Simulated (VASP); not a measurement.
# FeNi3 (Awaruite): a series over U

Wanted: how far the results for FeNi3 (Awaruite) hang on the Hubbard correction. The start is a cell from a database of measured crystal structures.

Main program and level: VASP 6.6.1; LDA, spin-polarised from a ferromagnetic start; plane waves and PAW (Ni, Fe), in the first sound run; inputs show where later runs differ.

### 1. Set-up

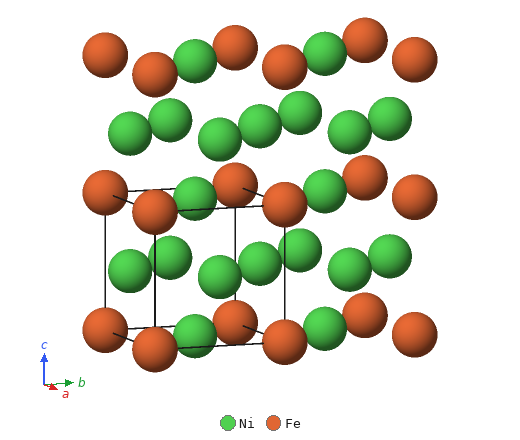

Start, viewed slightly off an axis; nickel green, iron orange. 1×2×2 cells are drawn. Some periodic images of atoms are drawn too.

As a file:

```
Ni Fe
1.0
     3.54500    0.00000    0.00000
     0.00000    3.54500    0.00000
     0.00000    0.00000    3.54500
Ni Fe
3 1
Direct
  0.50000 0.50000 0.00000
  0.50000 0.00000 0.50000
  0.00000 0.50000 0.50000
  0.00000 0.00000 0.00000
```

### 2. Series over U, start order fm, U 0

U penalises partly filled orbitals; repeating the run over U shows how far moments and gap depend on it.

File INCAR:

```
SYSTEM = FeNi3
PREC = Accurate
ENCUT = 350
EDIFF = 1E-06
NELM = 150
ISMEAR = 1
SIGMA = 0.05
LREAL = .FALSE.
ALGO = Normal
GGA = CA
NBANDS = 33
ISPIN = 2
MAGMOM = 1 1 1 3
LASPH = .TRUE.
LMAXMIX = 4
LORBIT = 11
LWAVE = .FALSE.
LCHARG = .FALSE.
AMIX = 0.2
BMIX = 1E-04
AMIX_MAG = 0.8
BMIX_MAG = 1E-04
NEDOS = 1200
```

File POSCAR:

```
FeNi3
1.0
    3.5450000000      0.0000000000      0.0000000000
    0.0000000000      3.5450000000      0.0000000000
    0.0000000000      0.0000000000      3.5450000000
Ni Fe
3 1
Direct
    0.5000000000      0.5000000000      0.0000000000
    0.5000000000      0.0000000000      0.5000000000
    0.0000000000      0.5000000000      0.5000000000
    0.0000000000      0.0000000000      0.0000000000
```

File KPOINTS:

```
Automatic mesh
0
Gamma
5 5 5
0 0 0
```

PAW data sets: Ni and Fe (LDA family, release 64).

The run is started by

```console
mpirun -np 1 vasp_std
```

The program printed:

```text
[banner, memory and clock lines left out]
running    1 mpi-ranks, on    1 nodes
 distrk:  each k-point on    1 cores,    1 groups
 distr:  one band on    1 cores,    1 groups

 POSCAR found type information on POSCAR NiFe
 POSCAR found :  2 types and       4 ions
 LDA part: xc-table for (Slater(with rela. corr.)+CA(PZ))
 , standard interpolation
 POSCAR, INCAR and KPOINTS ok, starting setup
 FFT: planning ... GRIDC
 FFT: planning ... GRID_SOFT
 FFT: planning ... GRID
 WAVECAR not read
 entering main loop
       N       E                     dE             d eps       ncg     rms          rms(c)
DAV:   1     0.201840640595E+03    0.20184E+03   -0.12726E+04  1440   0.123E+03
DAV:   2    -0.202137486852E+02   -0.22205E+03   -0.20682E+03  1328   0.262E+02
DAV:   3    -0.333943955770E+02   -0.13181E+02   -0.12560E+02  1450   0.845E+01
DAV:   4    -0.335833145611E+02   -0.18892E+00   -0.18874E+00  1506   0.111E+01
DAV:   5    -0.335898269794E+02   -0.65124E-02   -0.65121E-02  1842   0.169E+00    0.210E+01
DAV:   6    -0.293411434178E+02    0.42487E+01   -0.68855E+00  1489   0.420E+01    0.103E+01
DAV:   7    -0.296583517062E+02   -0.31721E+00   -0.21055E+00  1899   0.280E+01    0.125E+01
DAV:   8    -0.291140699276E+02    0.54428E+00   -0.10360E+00  1801   0.207E+01    0.625E+00
DAV:   9    -0.290611409751E+02    0.52929E-01   -0.70878E-02  1789   0.389E+00    0.388E+00
DAV:  10    -0.290456340283E+02    0.15507E-01   -0.28968E-02  1552   0.432E+00    0.244E+00
DAV:  11    -0.290298668643E+02    0.15767E-01   -0.13707E-02  1810   0.270E+00    0.263E-01
DAV:  12    -0.290299532821E+02   -0.86418E-04   -0.16129E-03  1647   0.334E-01    0.175E-01
DAV:  13    -0.290300459707E+02   -0.92689E-04   -0.34488E-04  1555   0.487E-01    0.103E-01
DAV:  14    -0.290300239742E+02    0.21996E-04   -0.69076E-05  1836   0.181E-01    0.327E-02
DAV:  15    -0.290300221759E+02    0.17983E-05   -0.78489E-06  1466   0.254E-02    0.113E-02
DAV:  16    -0.290300221072E+02    0.68728E-07   -0.97770E-07   880   0.144E-02
   1 F= -.29030022E+02 E0= -.29029656E+02  d E =-.109732E-02  mag=     4.8638
```

Elapsed: 34 s, on 1 MPI rank of AMD EPYC 7R43, shared host; peak memory 0.1 GiB.

The logs omit lines about the potential files and the build; timing stands in the text.

OUTCAR, selected parts (step 2):

```text
ion  position               nearest neighbor table
   1  0.500  0.500  0.000-   2 2.51   3 2.51   4 2.51   2 2.51   3 2.51   2 2.51   4 2.51   2 2.51
                             3 2.51   4 2.51   3 2.51   4 2.51
   2  0.500  0.000  0.500-   1 2.51   3 2.51   4 2.51   1 2.51   4 2.51   1 2.51   3 2.51   1 2.51
                             3 2.51   4 2.51   4 2.51   3 2.51
   3  0.000  0.500  0.500-   1 2.51   2 2.51   4 2.51   1 2.51   4 2.51   2 2.51   4 2.51   4 2.51
                             1 2.51   2 2.51   1 2.51   2 2.51
   4  0.000  0.000  0.000-   1 2.51   2 2.51   3 2.51   2 2.51   3 2.51   1 2.51   3 2.51   3 2.51
                             1 2.51   2 2.51   2 2.51   1 2.51

  LATTYP: Found a simple cubic cell.
 ALAT       =     3.5450000000

 Subroutine GETGRP returns: Found 48 space group operations
 (whereof 48 operations were pure point group operations)

The static configuration has the point symmetry O_h .

 Found     10 irreducible k-points:

   k-points           NKPTS =     10   k-points in BZ     NKDIM =     10   number of bands    NBANDS=     33

   dimension x,y,z NGX =    24 NGY =   24 NGZ =   24
   dimension x,y,z NGXF=    48 NGYF=   48 NGZF=   48

   ENCUT  =  350.0 eV  25.72 Ry    5.07 a.u.   5.41  5.41  5.41*2*pi/ulx,y,z

   NELECT =      38.0000    total number of electrons

 k-points in reciprocal lattice and weights: Automatic mesh
   0.00000000  0.00000000  0.00000000       0.008
   0.20000000  0.00000000  0.00000000       0.048
   0.40000000  0.00000000  0.00000000       0.048
   0.20000000  0.20000000  0.00000000       0.096
   0.40000000  0.20000000  0.00000000       0.192
   0.40000000  0.40000000  0.00000000       0.096
   0.20000000  0.20000000  0.20000000       0.064
   0.40000000  0.20000000  0.20000000       0.192
   0.40000000  0.40000000  0.20000000       0.192
   0.40000000  0.40000000  0.40000000       0.064

 average (electrostatic) potential at core
       1 -82.9175       2 -82.9175       3 -82.9175       4 -41.9614

 E-fermi :   8.2387

 spin component 1
 k-point     1 :       0.0000    0.0000    0.0000
  band No.  band energies     occupation
    ...
     17       7.6702      1.00000
     18       7.6702      1.00000
     19       7.6977      1.00000
     20       7.6977      1.00000
     21       7.6977      1.00000
     22      10.4874      0.00000
     23      10.4874      0.00000
     24      10.4874      0.00000
     25      17.1467      0.00000
     26      17.1467      0.00000
    ...

 k-point     2 :       0.2000    0.0000    0.0000
  band No.  band energies     occupation
    ...
     17       7.4304      1.00000
     18       7.4304      1.00000
     19       7.4404      1.00000
     20       7.6707      1.00000
     21       7.6982      1.00000
     22       8.5091     -0.00000
     23      11.8249      0.00000
     24      11.8249      0.00000
     25      17.2780      0.00000
     26      17.5423      0.00000
    ...

 k-point     3 :       0.4000    0.0000    0.0000
  band No.  band energies     occupation
    ...
     18       6.8485      1.00000
     19       6.9729      1.00000
     20       7.2857      1.00000
     21       7.6713      1.00000
     22       7.6988      1.00000
     23      14.3300      0.00000
     24      14.3300      0.00000
     25      17.2873      0.00000
     26      17.2873      0.00000
     27      17.7395      0.00000
    ...

 k-point     4 :       0.2000    0.2000    0.0000
  band No.  band energies     occupation
    ...
     17       7.2629      1.00000
     18       7.2996      1.00000
     19       7.4226      1.00000
     20       7.4251      1.00000
     21       7.5198      1.00000
     22       9.7535      0.00000
     23       9.8545      0.00000
     24      12.8376      0.00000
     25      16.8406      0.00000
     26      17.8656      0.00000
    ...

 k-point     5 :       0.4000    0.2000    0.0000
  band No.  band energies     occupation
    ...
     18       6.9190      1.00000
     19       7.2203      1.00000
     20       7.4028      1.00000
     21       7.4497      1.00000
     22       7.8725      1.00000
     23      11.7285      0.00000
     24      14.0221      0.00000
     25      15.0977      0.00000
     26      17.9513      0.00000
     27      18.3258      0.00000
    ...

 k-point     6 :       0.4000    0.4000    0.0000
  band No.  band energies     occupation
    ...
     17       6.6523      1.00000
     18       6.8246      1.00000
     19       6.9126      1.00000
     20       7.0507      1.00000
     21       7.8894      1.00000
     22       9.1238     -0.00000
     23       9.2370     -0.00000
     24      11.0823      0.00000
     25      17.0407      0.00000
     26      19.2390      0.00000
    ...

  Total       -4.8114600     -4.8114600     -4.8114600      0.0000000      0.0000000      0.0000000
  in kB     -173.0369068   -173.0369068   -173.0369068      0.0000000      0.0000000      0.0000000
  external PRESSURE =    -173.0369068 kB  Pullay stress =       0.0000000 kB

  energy-cutoff  :      350.00
  volume of cell :       44.55
      direct lattice vectors                 reciprocal lattice vectors
     3.545000000  0.000000000  0.000000000     0.282087447  0.000000000  0.000000000
     0.000000000  3.545000000  0.000000000     0.000000000  0.282087447  0.000000000
     0.000000000  0.000000000  3.545000000     0.000000000  0.000000000  0.282087447

 POSITION                                       TOTAL-FORCE (eV/Angst)
 -----------------------------------------------------------------------------------
      1.77250      1.77250      0.00000         0.000000      0.000000      0.000000
      1.77250      0.00000      1.77250         0.000000      0.000000      0.000000
      0.00000      1.77250      1.77250         0.000000      0.000000      0.000000
      0.00000      0.00000      0.00000         0.000000      0.000000      0.000000
 -----------------------------------------------------------------------------------
    total drift:                                0.000000     -0.000000     -0.000000

  FREE ENERGIE OF THE ION-ELECTRON SYSTEM (eV)
  ---------------------------------------------------
  free  energy   TOTEN  =       -29.0300221072 eV

  energy  without entropy=      -29.0289247917  energy(sigma->0) =      -29.02965634

 total charge
# of ion       s       p       d       tot
------------------------------------------
    1        0.507   0.505   8.324   9.336
    2        0.507   0.505   8.324   9.336
    3        0.507   0.505   8.324   9.336
    4        0.475   0.494   6.135   7.104
--------------------------------------------------
tot          1.997   2.009  31.106  35.112

 magnetization (x)
# of ion       s       p       d       tot
------------------------------------------
    1       -0.010  -0.032   0.713   0.670
    2       -0.010  -0.032   0.713   0.670
    3       -0.010  -0.032   0.713   0.670
    4        0.009   0.004   2.820   2.834
--------------------------------------------------
tot         -0.022  -0.093   4.959   4.844

[... 6 further parts left out ...]
```

The magnetic state follows from one typed start and may not be the lowest. The k-mesh is coarse for a metal.

This step gave:

```
electronic cycles                                 : 16
electrons                                         : 38
free energy (TOTEN)                               : -29.03 eV
energy at zero smearing                           : -29.03 eV
Fermi energy                                      : 8.239 eV
moment of the cell, from the last line of the log : 4.86 μB
metallic                                          : yes
```

Spin moment in the PAW sphere by atom:

| atom | spin moment in the PAW sphere (μB) |
| --- | --- |
| Ni1 | 0.67 |
| Ni2 | 0.67 |
| Ni3 | 0.67 |
| Fe4 | 2.83 |

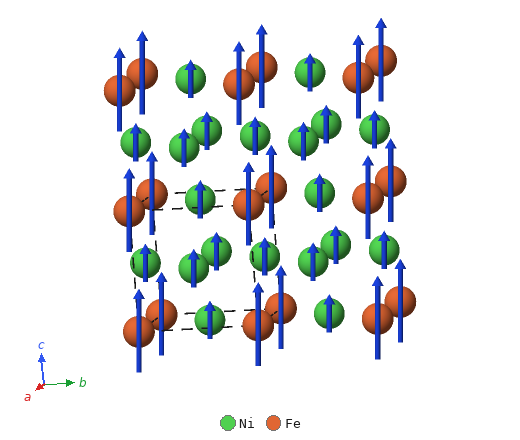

Spin moment in the PAW sphere as arrows, the longest 2.83 μB. Up and down stand for the sign. Arrows give size and sign along the axis of quantisation, drawn up and down the page. Each arrow also spans its atom, so small moments look longer than they are. 1×2×2 cells are drawn. Some periodic images of atoms are drawn too.

Energy at zero smearing: -29.02966 eV.

### 3. Series over U, start order AFM, U 0

This step: LDA, spin-polarised from a ferrimagnetic start; plane waves and PAW (Ni, Fe) (VASP 6.6.1).

INCAR: that of step 2 with these lines changed.

```diff
@@ -12,3 +12,3 @@
 ISPIN = 2
-MAGMOM = 1 1 1 3
+MAGMOM = 1 -1 1 -3
 LASPH = .TRUE.
```

POSCAR is that of step 2.

KPOINTS is that of step 2.

The run is started by

```console
mpirun -np 1 vasp_std
```

The program printed:

```text
[... set-up lines as in an earlier step ...]
 entering main loop
       N       E                     dE             d eps       ncg     rms          rms(c)
DAV:   1     0.197532999531E+03    0.19753E+03   -0.12773E+04  2584   0.123E+03
DAV:   2    -0.199682848893E+02   -0.21750E+03   -0.20352E+03  2388   0.261E+02
DAV:   3    -0.329471546845E+02   -0.12979E+02   -0.12465E+02  2672   0.834E+01
DAV:   4    -0.331381480923E+02   -0.19099E+00   -0.19074E+00  2614   0.110E+01
DAV:   5    -0.331446711822E+02   -0.65231E-02   -0.65227E-02  3397   0.167E+00    0.224E+01
DAV:   6    -0.295910694518E+02    0.35536E+01   -0.10195E+01  2713   0.478E+01    0.186E+01
DAV:   7    -0.308867690497E+02   -0.12957E+01   -0.13320E+01  3014   0.637E+01    0.186E+01
DAV:   8    -0.290398366638E+02    0.18469E+01   -0.31563E+00  3474   0.238E+01    0.909E+00
DAV:   9    -0.290449340529E+02   -0.50974E-02   -0.16661E-01  3394   0.680E+00    0.690E+00
DAV:  10    -0.290721644301E+02   -0.27230E-01   -0.12793E-01  3207   0.942E+00    0.507E+00
DAV:  11    -0.290187676309E+02    0.53397E-01   -0.18105E-01  3218   0.116E+01    0.502E+00
DAV:  12    -0.290387688915E+02   -0.20001E-01   -0.53429E-02  3002   0.594E+00    0.208E+00
DAV:  13    -0.290307286191E+02    0.80403E-02   -0.41142E-02  3462   0.548E+00    0.187E+00
DAV:  14    -0.290309502839E+02   -0.22166E-03   -0.99279E-03  3104   0.229E+00    0.101E+00
DAV:  15    -0.290301381313E+02    0.81215E-03   -0.24120E-03  3968   0.130E+00    0.287E-01
DAV:  16    -0.290300076544E+02    0.13048E-03   -0.92510E-04  3911   0.441E-01    0.694E-02
DAV:  17    -0.290300082915E+02   -0.63710E-06   -0.78407E-05  3202   0.134E-01    0.751E-02
DAV:  18    -0.290300136487E+02   -0.53571E-05   -0.19833E-05  2911   0.121E-01    0.491E-02
DAV:  19    -0.290300209714E+02   -0.73228E-05   -0.40478E-06  2282   0.448E-02    0.205E-02
DAV:  20    -0.290300221712E+02   -0.11998E-05   -0.14514E-06  1461   0.287E-02    0.385E-03
DAV:  21    -0.290300222274E+02   -0.56158E-07   -0.47567E-07  1258   0.598E-03
   1 F= -.29030022E+02 E0= -.29029658E+02  d E =-.109259E-02  mag=    -4.8641
```

Wall time 86 s (1 MPI rank); peak memory 0.11 GiB.

OUTCAR, selected parts (step 3):

```text
The static configuration has the point symmetry O_h .

 Found     18 irreducible k-points:

   k-points           NKPTS =     18   k-points in BZ     NKDIM =     18   number of bands    NBANDS=     33

   NELECT =      38.0000    total number of electrons

 E-fermi :   8.2384

 spin component 1
 k-point     1 :       0.0000    0.0000    0.0000
  band No.  band energies     occupation
    ...
      8       6.6459      1.00000
      9       6.6459      1.00000
     10       6.6459      1.00000
     11       7.7202      1.00000
     12       7.7202      1.00000
     13       8.2562      0.21871
     14       8.5030     -0.00000
     15       8.5030     -0.00000
     16       8.5030     -0.00000
     17       9.1660     -0.00000
    ...

 k-point     2 :       0.2000    0.0000    0.0000
  band No.  band energies     occupation
    ...
     11       7.5282      1.00000
     12       7.6890      1.00000
     13       7.6890      1.00000
     14       7.7621      1.00000
     15       8.0690      1.00001
     16       8.5036     -0.00000
     17       8.5923     -0.00000
     18       8.8776     -0.00000
     19       8.8776     -0.00000
     20       9.0266     -0.00000
    ...

 k-point     3 :       0.0000    0.2000    0.0000
  band No.  band energies     occupation
    ...
     11       7.5282      1.00000
     12       7.6890      1.00000
     13       7.6890      1.00000
     14       7.7621      1.00000
     15       8.0690      1.00001
     16       8.5036     -0.00000
     17       8.5923     -0.00000
     18       8.8776     -0.00000
     19       8.8776     -0.00000
     20       9.0266     -0.00000
    ...

 k-point     4 :       0.4000    0.0000    0.0000
  band No.  band energies     occupation
    ...
     12       7.2112      1.00000
     13       7.2119      1.00000
     14       7.2119      1.00000
     15       7.5457      1.00000
     16       7.8851      1.00000
     17       8.2574      0.20352
     18       8.2574      0.20331
     19       8.5043     -0.00000
     20       8.7206     -0.00000
     21       8.8153     -0.00000
    ...

  Total       -4.7567888     -4.7568999     -4.7567888     -0.0000000      0.0000000      0.0000000
  in kB     -171.0707408   -171.0747345   -171.0707408     -0.0000000      0.0000000      0.0000000
  external PRESSURE =    -171.0720720 kB  Pullay stress =       0.0000000 kB

  FREE ENERGIE OF THE ION-ELECTRON SYSTEM (eV)
  ---------------------------------------------------
  free  energy   TOTEN  =       -29.0300222274 eV

  energy  without entropy=      -29.0289296332  energy(sigma->0) =      -29.02965803

 total charge
# of ion       s       p       d       tot
------------------------------------------
    1        0.507   0.505   8.324   9.336
    2        0.507   0.505   8.324   9.336
    3        0.507   0.505   8.324   9.336
    4        0.475   0.494   6.134   7.104
--------------------------------------------------
tot          1.997   2.009  31.106  35.112

 magnetization (x)
# of ion       s       p       d       tot
------------------------------------------
    1        0.010   0.032  -0.713  -0.670
    2        0.010   0.032  -0.713  -0.670
    3        0.010   0.032  -0.713  -0.670
    4       -0.009  -0.004  -2.820  -2.834
--------------------------------------------------
tot          0.022   0.093  -4.959  -4.844

[... 7 parts as in an earlier step ...]

[... 10 further parts left out ...]
```

This step gave:

- electronic cycles: 21
- Fermi energy: 8.238 eV
- moment of the cell, from the last line of the log: -4.86 μB

Spin moment in the PAW sphere by atom:

| atom | spin moment in the PAW sphere (μB) |
| --- | --- |
| Ni1 | -0.67 |
| Ni2 | -0.67 |
| Ni3 | -0.67 |
| Fe4 | -2.83 |

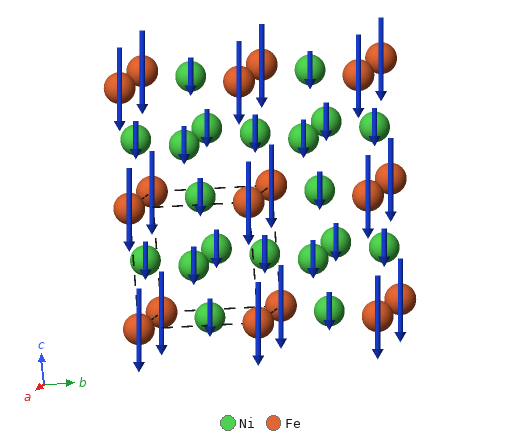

Spin moment in the PAW sphere as arrows, the longest 2.83 μB. Up and down stand for the sign. Arrows give size and sign along the axis of quantisation, drawn up and down the page. Each arrow also spans its atom, so small moments look longer than they are. 1×2×2 cells are drawn. Some periodic images of atoms are drawn too.

Energy at zero smearing: -29.02966 eV.

### 4. Series over U, start order fm, U 2

This step: LDA, DFT+U (Fe d 2 eV, Ni d 2 eV), spin-polarised from a ferromagnetic start; plane waves and PAW (Ni, Fe) (VASP 6.6.1).

INCAR: that of step 3 with these lines changed.

```diff
@@ -12,3 +12,9 @@
 ISPIN = 2
-MAGMOM = 1 -1 1 -3
+MAGMOM = 1 1 1 3
+LDAU = .TRUE.
+LDAUTYPE = 2
+LDAUL = 2 2
+LDAUU = 2 2
+LDAUJ = 0 0
+LDAUPRINT = 1
 LASPH = .TRUE.
```

POSCAR is that of step 3.

KPOINTS is that of step 3.

The run is started by

```console
mpirun -np 1 vasp_std
```

The program printed:

```text
[... set-up lines as in an earlier step ...]
 entering main loop
       N       E                     dE             d eps       ncg     rms          rms(c)
DAV:   1     0.208484836695E+03    0.20848E+03   -0.12817E+04  1440   0.123E+03
DAV:   2    -0.129204887508E+02   -0.22141E+03   -0.20578E+03  1320   0.260E+02
DAV:   3    -0.273020229970E+02   -0.14382E+02   -0.13801E+02  1458   0.881E+01
DAV:   4    -0.275049820572E+02   -0.20296E+00   -0.20279E+00  1507   0.113E+01
[...]
DAV:  14    -0.237143090258E+02   -0.14269E-04   -0.66519E-05  1873   0.970E-02    0.485E-02
DAV:  15    -0.237143243744E+02   -0.15349E-04   -0.23208E-05  2075   0.648E-02    0.299E-02
DAV:  16    -0.237143237952E+02    0.57912E-06   -0.72899E-06  1386   0.574E-02
   1 F= -.23714324E+02 E0= -.23714403E+02  d E =0.237461E-03  mag=     4.8642
```

The job ended after 40 s (1 MPI rank; peak memory 0.1 GiB).

From OUTCAR (step 4):

```text
  Total       -5.4286661     -5.4286661     -5.4286661      0.0000000      0.0000000     -0.0000000
  in kB     -195.2337931   -195.2337931   -195.2337931      0.0000000      0.0000000     -0.0000000
  external PRESSURE =    -195.2337931 kB  Pullay stress =       0.0000000 kB

  FREE ENERGIE OF THE ION-ELECTRON SYSTEM (eV)
  ---------------------------------------------------
  free  energy   TOTEN  =       -23.7143237952 eV

  energy  without entropy=      -23.7145612558  energy(sigma->0) =      -23.71440295

 magnetization (x)
# of ion       s       p       d       tot
------------------------------------------
    1       -0.017  -0.049   0.660   0.594
    2       -0.017  -0.049   0.660   0.594
    3       -0.017  -0.049   0.660   0.594
    4        0.007  -0.005   3.135   3.136
--------------------------------------------------
tot         -0.044  -0.152   5.114   4.917

[... 3 parts as in an earlier step ...]

[... 1 further part left out ...]
[key lines of the parts left out:]
E-fermi :   8.1553
```

A U on the itinerant d states of such a compound is hard to justify; it moves the bands at the Fermi level and favours large moments.

Energy at zero smearing: -23.71440 eV.

[end of part 1 of 2]

[Lines on the potential files, build, host, timing and source positions are cut from VASP's logs without a mark.]

[Logs are printed without paths, hosts, clocks, repeated set-up lines and the standing remarks that a program may print on its own settings, such as how far it seeks lower states.]

[Hosts, paths, dates, database ids (printed as entryN), source tags and the programs' standing remarks are cut or masked in the printed files.]

[Runs that stopped without an error message from VASP are left out.]

[In band tables of VASP the shares of atoms and orbitals are scaled to a sum of 1 inside the atoms' spheres.]
